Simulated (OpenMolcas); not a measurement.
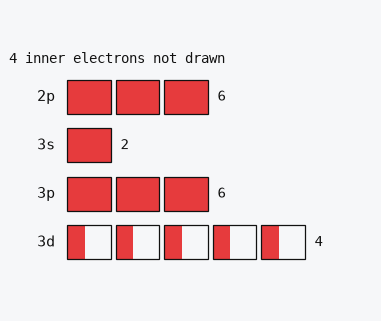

Fig. 1: The outer shells of the leading configuration of the lowest level: a box for each of the 2l + 1 orbitals, shaded by the share of the shell that is filled, with the electron count at the right.

Cr²⁺: multiconfigurational calculation (part 1 of 2)

- system: Cr²⁺, among 6 point charges of −2.2 e at 1.79 Å, octahedron (Oh), whose field is part of the energies.
- method: state-averaged CASSCF, active space 4 electrons in the shell 3d, basis ANO-RCC-VDZP, DKH2 scalar Hamiltonian, spin-orbit coupling by RASSI with atomic mean-field integrals (OpenMolcas)

Log (extracts):
```
--- SEWARD ---
Basis set label: CR.ANO-RCC...5S4P2D1F.

      Electronic valence basis set:
      ------------------
      Associated Effective Charge  24.000000 au
      Associated Actual Charge     24.000000 au
      Nuclear Model: Point charge

      Shell  nPrim  nBasis  Cartesian Spherical Contaminant
         s      21       5        X
         p      15       4        X
         d      10       2                 X
         f       6       1                 X
                  Relativistic Douglas-Kroll-Hess integrals:
                    - DKH order of Hamiltonian: 2
                    - DKH order of Properties : 0
                  Atomic mean-field integrals
--- RASSCF ---
Wave function specifications:
      -----------------------------

      Number of closed shell electrons          18
      Number of electrons in active shells       4
      Max number of holes in RAS1 space          0
      Max nr of electrons in RAS3 space          0
      Number of inactive orbitals                9
      Number of active orbitals                  5
      Number of secondary orbitals              20
      Spin quantum number                      2.0
      State symmetry                             1
Orbital specifications:
      -----------------------

      Symmetry species                           1   2
                                                ag  au
      Frozen orbitals                            0   0
      Inactive orbitals                          3   6
      Active orbitals                            5   0
      RAS1 orbitals                              0   0
      RAS2 orbitals                              5   0
      RAS3 orbitals                              0   0
      Secondary orbitals                         7  13
      Deleted orbitals                           0   0
      Number of basis functions                 15  19
      Number of CSFs                             5
      Number of root(s) required                 5
      Iter CI   SX   CI       RASSCF       Energy    max ROT     max BLB   max BLB  Level Ln srch  Step   QN
          iter iter root      energy       change     param      element    value   shift minimum  type update
 Nr of preliminary CI iterations:   1
      Total energies have been shifted. Add                -1000.00 au
        1   1    7    0   -56.64654227    0.00E+00  -1.12E-01*   4  10 2 -1.70E-01*  0.64   0.00    SX    NO
        2   1    6    0   -56.70096399   -5.44E-02* -2.61E-02    6  12 2  9.01E-02*  0.77   0.00    SX    NO
        3   1    6    0   -56.70771409   -6.75E-03*  1.64E-02    8  15 1  2.42E-02*  0.73   0.00    SX    NO
        4   1    6    0   -56.70883945   -1.13E-03* -4.95E-03    6  13 1  7.33E-03*  0.74   0.00    SX    NO
        5   1    5    0   -56.70908405   -2.45E-04*  3.60E-03    6  13 1  4.64E-03*  0.74   1.74    LS   YES
        6   1    6    0   -56.70913796   -5.39E-05* -2.63E-03    5  11 2 -6.10E-03*  0.74   1.02    QN   YES
        7   1    5    0   -56.70916401   -2.61E-05* -2.70E-04    8  15 1 -4.08E-04*  0.74   0.95    QN   YES
        8   1    5    0   -56.70916459   -5.85E-07*  1.27E-04    6  12 2 -1.94E-04*  0.74   1.47    LS   YES
        9   1    5    0   -56.70916466   -6.68E-08*  4.09E-05    4  10 2 -1.95E-04*  0.74   1.00    QN   YES
       10   1    4    0   -56.70916469   -2.81E-08* -6.54E-06    5   8 2  2.74E-05   0.74   1.16    QN   YES
       11   1    3    0   -56.70916469   -7.39E-10   1.13E-06    6   9 2  4.76E-06   0.74   1.09    QN   YES
      Convergence after 11 iterations
       12   1    3    0   -56.70916469   -2.68E-11   1.13E-06    4  10 2  1.50E-06   0.74   1.09    QN   YES
      Natural orbitals and occupation numbers for root  1
      sym 1:   1.000000   1.000000   1.000000   1.000000  -0.000000
      Natural orbitals and occupation numbers for root  2
      sym 1:  -0.000000   1.000000   1.000000   1.000000   1.000000
      Natural orbitals and occupation numbers for root  3
      sym 1:  -0.000000   1.000000   1.000000   1.000000   1.000000
::    RASSCF root number  1 Total energy:  -1056.74505974
::    RASSCF root number  2 Total energy:  -1056.74505974
::    RASSCF root number  3 Total energy:  -1056.68523465
::    RASSCF root number  4 Total energy:  -1056.68523465
::    RASSCF root number  5 Total energy:  -1056.68523465
--- RASSCF ---
Wave function specifications:
      -----------------------------

      Number of closed shell electrons          18
      Number of electrons in active shells       4
      Max number of holes in RAS1 space          0
      Max nr of electrons in RAS3 space          0
      Number of inactive orbitals                9
      Number of active orbitals                  5
      Number of secondary orbitals              20
      Spin quantum number                      1.0
      State symmetry                             1
Orbital specifications:
      -----------------------

      Symmetry species                           1   2
                                                ag  au
      Frozen orbitals                            0   0
      Inactive orbitals                          3   6
      Active orbitals                            5   0
      RAS1 orbitals                              0   0
      RAS2 orbitals                              5   0
      RAS3 orbitals                              0   0
      Secondary orbitals                         7  13
      Deleted orbitals                           0   0
      Number of basis functions                 15  19
      Number of CSFs                            45
      Number of root(s) required                45
      Iter CI   SX   CI       RASSCF       Energy    max ROT     max BLB   max BLB  Level Ln srch  Step   QN
          iter iter root      energy       change     param      element    value   shift minimum  type update
 Nr of preliminary CI iterations:   1
      Total energies have been shifted. Add                -1000.00 au
        1   1    4    0   -56.57651917    0.00E+00  -1.40E-02    8  15 1 -2.07E-02*  0.72   0.00    SX    NO
        2   1    6    0   -56.57770559   -1.19E-03*  1.91E-03    4  12 2 -1.55E-02*  0.70   0.00    SX    NO
        3   1    6    0   -56.57785819   -1.53E-04* -1.73E-03    8  15 1 -2.55E-03*  0.70   0.00    SX    NO
        4   1    5    0   -56.57787972   -2.15E-05*  3.91E-04    4  12 2 -1.78E-03*  0.70   0.00    SX    NO
        5   1    5    0   -56.57788292   -3.20E-06*  1.88E-04    3  10 1 -3.74E-04*  0.70   1.48    LS   YES
        6   1    5    0   -56.57788329   -3.76E-07*  1.96E-04    4  12 2  3.87E-04*  0.70   1.00    QN   YES
        7   1    4    0   -56.57788349   -2.00E-07* -2.73E-05    8  15 1  3.88E-05   0.70   0.87    QN   YES
        8   1    3    0   -56.57788350   -4.85E-09  -1.61E-06    4   9 2  8.12E-06   0.70   1.04    QN   YES
      Convergence after  8 iterations
        9   1    3    0   -56.57788350   -7.46E-11  -1.61E-06    4   9 2  2.31E-06   0.70   1.04    QN   YES
      Natural orbitals and occupation numbers for root  1
      sym 1:   0.019943   1.926023   0.999571   1.000373   0.054089
      Natural orbitals and occupation numbers for root  2
      sym 1:   0.019603   1.001798   0.997965   1.927630   0.053005
      Natural orbitals and occupation numbers for root  3
      sym 1:   0.052686   1.001591   1.928035   0.998129   0.019558
::    RASSCF root number  1 Total energy:  -1056.70598702
::    RASSCF root number  2 Total energy:  -1056.70598702
::    RASSCF root number  3 Total energy:  -1056.70598702
::    RASSCF root number  4 Total energy:  -1056.65797017
::    RASSCF root number  5 Total energy:  -1056.65797017
::    RASSCF root number  6 Total energy:  -1056.65797017
::    RASSCF root number  7 Total energy:  -1056.65749579
::    RASSCF root number  8 Total energy:  -1056.65749579
::    RASSCF root number  9 Total energy:  -1056.65406901
::    RASSCF root number 10 Total energy:  -1056.65406901
::    RASSCF root number 11 Total energy:  -1056.65406901
::    RASSCF root number 12 Total energy:  -1056.64317380
::    RASSCF root number 13 Total energy:  -1056.64300216
::    RASSCF root number 14 Total energy:  -1056.62317385
::    RASSCF root number 15 Total energy:  -1056.62317385
::    RASSCF root number 16 Total energy:  -1056.60803433
::    RASSCF root number 17 Total energy:  -1056.60803433
::    RASSCF root number 18 Total energy:  -1056.60803433
::    RASSCF root number 19 Total energy:  -1056.59687967
::    RASSCF root number 20 Total energy:  -1056.59687967
::    RASSCF root number 21 Total energy:  -1056.59687967
::    RASSCF root number 22 Total energy:  -1056.58619274
::    RASSCF root number 23 Total energy:  -1056.58619274
::    RASSCF root number 24 Total energy:  -1056.58619274
::    RASSCF root number 25 Total energy:  -1056.57240938
::    RASSCF root number 26 Total energy:  -1056.57240938
::    RASSCF root number 27 Total energy:  -1056.57172784
::    RASSCF root number 28 Total energy:  -1056.57172784
::    RASSCF root number 29 Total energy:  -1056.57172784
::    RASSCF root number 30 Total energy:  -1056.55806573
--- RASSCF ---
Wave function specifications:
      -----------------------------

      Number of closed shell electrons          18
      Number of electrons in active shells       4
      Max number of holes in RAS1 space          0
      Max nr of electrons in RAS3 space          0
      Number of inactive orbitals                9
      Number of active orbitals                  5
      Number of secondary orbitals              20
      Spin quantum number                      0.0
      State symmetry                             1
Orbital specifications:
      -----------------------

      Symmetry species                           1   2
                                                ag  au
      Frozen orbitals                            0   0
      Inactive orbitals                          3   6
      Active orbitals                            5   0
      RAS1 orbitals                              0   0
      RAS2 orbitals                              5   0
      RAS3 orbitals                              0   0
      Secondary orbitals                         7  13
      Deleted orbitals                           0   0
      Number of basis functions                 15  19
      Number of CSFs                            50
      Number of root(s) required                50
      Iter CI   SX   CI       RASSCF       Energy    max ROT     max BLB   max BLB  Level Ln srch  Step   QN
          iter iter root      energy       change     param      element    value   shift minimum  type update
 Nr of preliminary CI iterations:   1
      Total energies have been shifted. Add                -1000.00 au
        1   1    4    0   -56.51291576    0.00E+00  -6.60E-03    8  15 1 -9.74E-03*  0.69   0.00    SX    NO
        2   1    6    0   -56.51320260   -2.87E-04* -8.19E-04    6  11 2 -7.79E-03*  0.68   0.00    SX    NO
        3   1    5    0   -56.51323915   -3.65E-05*  8.28E-04    8  15 1 -1.22E-03*  0.68   0.00    SX    NO
        4   1    5    0   -56.51324415   -5.00E-06* -1.68E-04    6  11 2 -8.86E-04*  0.68   0.00    SX    NO
        5   1    5    0   -56.51324486   -7.15E-07* -1.76E-04    8  15 1 -1.65E-04*  0.68   1.39    QN   YES
        6   1    4    0   -56.51324499   -1.23E-07*  9.66E-06    6   8 2  1.37E-05   0.68   0.95    QN   YES
        7   1    3    0   -56.51324499   -7.19E-10  -5.28E-07    6  11 2  3.91E-06   0.68   1.02    QN   YES
      Convergence after  7 iterations
        8   1    3    0   -56.51324499   -1.16E-11  -5.28E-07    4  12 2  1.04E-06   0.68   1.02    QN   YES
      Natural orbitals and occupation numbers for root  1
      sym 1:   1.867011   0.998302   0.037224   0.099211   0.998252
      Natural orbitals and occupation numbers for root  2
      sym 1:   0.997774   1.867349   0.998796   0.099007   0.037073
      Natural orbitals and occupation numbers for root  3
      sym 1:   0.998761   1.867349   0.997809   0.037073   0.099008
::    RASSCF root number  1 Total energy:  -1056.66277518
::    RASSCF root number  2 Total energy:  -1056.66277518
::    RASSCF root number  3 Total energy:  -1056.66277518
::    RASSCF root number  4 Total energy:  -1056.65701597
::    RASSCF root number  5 Total energy:  -1056.65701597
::    RASSCF root number  6 Total energy:  -1056.63216154
::    RASSCF root number  7 Total energy:  -1056.61546457
::    RASSCF root number  8 Total energy:  -1056.61546457
::    RASSCF root number  9 Total energy:  -1056.61546457
::    RASSCF root number 10 Total energy:  -1056.61503721
::    RASSCF root number 11 Total energy:  -1056.60678415
::    RASSCF root number 12 Total energy:  -1056.60678415
::    RASSCF root number 13 Total energy:  -1056.60678415
::    RASSCF root number 14 Total energy:  -1056.58970266
::    RASSCF root number 15 Total energy:  -1056.58970266
::    RASSCF root number 16 Total energy:  -1056.55448415
::    RASSCF root number 17 Total energy:  -1056.55448415
::    RASSCF root number 18 Total energy:  -1056.55448415
::    RASSCF root number 19 Total energy:  -1056.54592257
::    RASSCF root number 20 Total energy:  -1056.54592257
::    RASSCF root number 21 Total energy:  -1056.54543503
::    RASSCF root number 22 Total energy:  -1056.53391871
::    RASSCF root number 23 Total energy:  -1056.53391871
::    RASSCF root number 24 Total energy:  -1056.53391871
::    RASSCF root number 25 Total energy:  -1056.53161512
::    RASSCF root number 26 Total energy:  -1056.53161512
::    RASSCF root number 27 Total energy:  -1056.53161512
::    RASSCF root number 28 Total energy:  -1056.52071733
::    RASSCF root number 29 Total energy:  -1056.49979864
::    RASSCF root number 30 Total energy:  -1056.49979864
```

(Continued in part 2.) Outcome of the run: converged.

Timing: the OpenMolcas run behind this took 26 s of wall time on one thread of Arm Neoverse V1. Launch command: `OMP_NUM_THREADS=1 MOLCAS_MEM=1689 MOLCAS_PROJECT=a pymolcas a.inp > a.log`. The host was shared with other jobs, which can slow a run.
